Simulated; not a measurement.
**Single-point calculation, with input and output: C$_{6}$Si$_{4}$**

System: C$_{6}$Si$_{4}$.
Method: RHF-CCSD(T), frozen core/def2-SVP.

The geometry comes from this level: PBE-D4/def2-SVP.

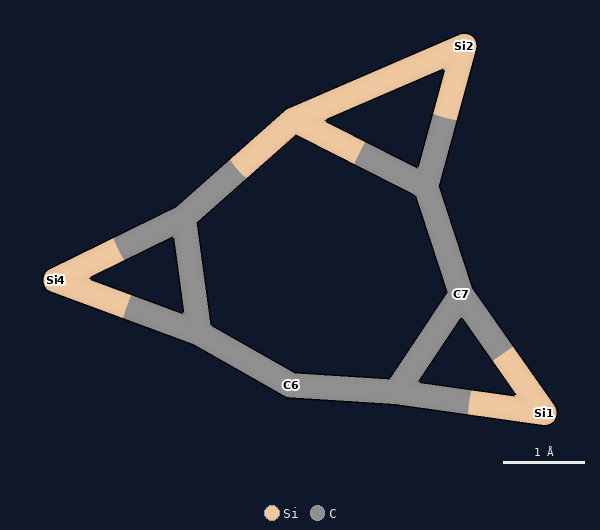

Fig. 1: The structure (stick view, seen on its broad side; atoms are numbered from 1 in the order of the input).

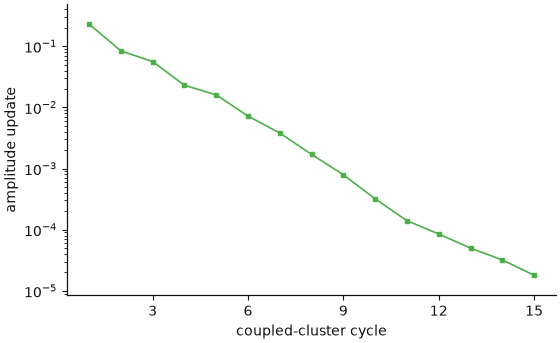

Fig. 2: Convergence of the coupled-cluster equations: amplitude update against the coupled-cluster cycle. The residual falls at every step.

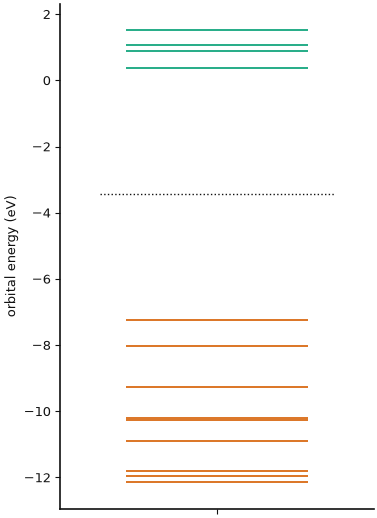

Fig. 3: Orbital energies near the frontier; the dotted line parts filled from empty levels, and levels within 0.02 eV of each other stand side by side. Highest filled −7.25 eV, lowest empty 0.38 eV, 7.63 eV apart.

These pictures come from the run below.

**Input**
```yaml
crystal:
  periodic: [false, false, false]
  atoms:
    - {symbol: Si, position_ang: [-1.464716, -2.650993, -1.111522]}
    - {symbol: Si, position_ang: [-1.579487, 1.951303, -2.041456]}
    - {symbol: Si, position_ang: [0.012082, 1.869405, -0.341725]}
    - {symbol: Si, position_ang: [2.335516, 1.091268, 2.314329]}
    - {symbol: C, position_ang: [1.136499, 1.238305, 0.988310]}
    - {symbol: C, position_ang: [0.580855, -1.184327, 0.859614]}
    - {symbol: C, position_ang: [-1.023903, -0.904143, -0.941983]}
    - {symbol: C, position_ang: [-0.281490, -1.738315, 0.021327]}
    - {symbol: C, position_ang: [-0.956332, 0.498533, -1.123153]}
    - {symbol: C, position_ang: [1.240975, -0.171047, 1.376280]}
basis:
  gaussian: {orbitals: def2-SVP, initial_orbitals: start.molden}
correlation: {method: ccsd_t}
scf: {omitted_lower_state_checks: [starts]}
output: {orbitals: {seedname: orbitals}}
```

Launch command:
```bash
dft run in.yaml --threads 4 --pin off --events-out ev --progress --plain --max-ram 4787MiB
```

**What the program printed**
```
Functional definition: HF
  name "HF"
  cite "Fock, Z. Phys. 61, 126 (1930) doi:10.1007/BF01340294"
  parent pbe
  exchange = exact_x
  correlation = 0
these checks for a lower state are left out or cut short: starts
1541 factors; integrals over basis functions are off by at most 8.5e-4 eV
mean field evaluation 1: about -37605.7216 eV, gradient 2.5e1 eV
mean field evaluation 2: about -37607.3758 eV, gradient 1.5e0 eV
mean field evaluation 4: about -37607.9037 eV, gradient 2.0e0 eV
mean field evaluation 8: about -37607.9132 eV, gradient 4.8e-4 eV
mean field evaluation 16: about -37590.6014 eV, gradient 5.3e1 eV
mean field evaluation 32: about -37598.9896 eV, gradient 1.1e1 eV
mean field -37607.91319058 eV, -1382.0653181948 hartree, gradient 8.2e-6 eV, S^2 0.000000; 0 other end points of the search recorded, 0 dependent functions left out; unrestricted orbitals would lower it
26 core orbitals not correlated: weight in the atoms' cores, before any rotation towards them, 1.000 or more for the frozen orbitals, at most 0.000 for the correlated occupied ones
reference -37607.91319058 eV, -1382.0653181948 hartree; 20, 20 occupied and 110, 110 virtual orbitals, 1541 factors
second order -29.24179240 eV of doubles, -0.00000000 eV of singles
cycle   1  -28.52668136 eV  change    7.2e-1 eV  update   2.3e-1
cycle   2  -29.83800902 eV  change    -1.3e0 eV  update   8.4e-2
cycle   3  -30.17673079 eV  change   -3.4e-1 eV  update   5.6e-2
cycle   4  -30.18837637 eV  change   -1.2e-2 eV  update   2.3e-2
cycle   5  -30.18315578 eV  change    5.2e-3 eV  update   1.6e-2
cycle   6  -30.18995154 eV  change   -6.8e-3 eV  update   7.2e-3
cycle   7  -30.18967072 eV  change    2.8e-4 eV  update   3.8e-3
cycle   8  -30.18903350 eV  change    6.4e-4 eV  update   1.7e-3
cycle   9  -30.18998878 eV  change   -9.6e-4 eV  update   7.9e-4
cycle  10  -30.19014959 eV  change   -1.6e-4 eV  update   3.2e-4
cycle  11  -30.18982390 eV  change    3.3e-4 eV  update   1.4e-4
cycle  12  -30.18998197 eV  change   -1.6e-4 eV  update   8.5e-5
cycle  13  -30.18991218 eV  change    7.0e-5 eV  update   5.0e-5
cycle  14  -30.18996872 eV  change   -5.7e-5 eV  update   3.2e-5
cycle  15  -30.18999773 eV  change   -2.9e-5 eV  update   1.8e-5
perturbative correction -2.05641733 eV, -0.0755719431 hartree
Total energy: -37640.15960565 eV, -1383.2503520911 hartree
Checks for a lower state left out: starts
```

**Summary**

```tsv
quantity	value
outcome	converged
total energy	−37640.1596 eV
mean-field energy	−37607.9132 eV
CCSD correlation	−30.1900 eV
(T) correction	−2.0564 eV
T1 diagnostic	0.031
SCF solution under orbital rotations	stable within restricted orbitals
HOMO	−7.25 eV
LUMO	0.38 eV
hardware	4 threads of Arm Neoverse V2, 23 GiB of memory available, shared host
wall time	26 s (CPU time 1.7 min)
peak memory	1.2 GiB
```
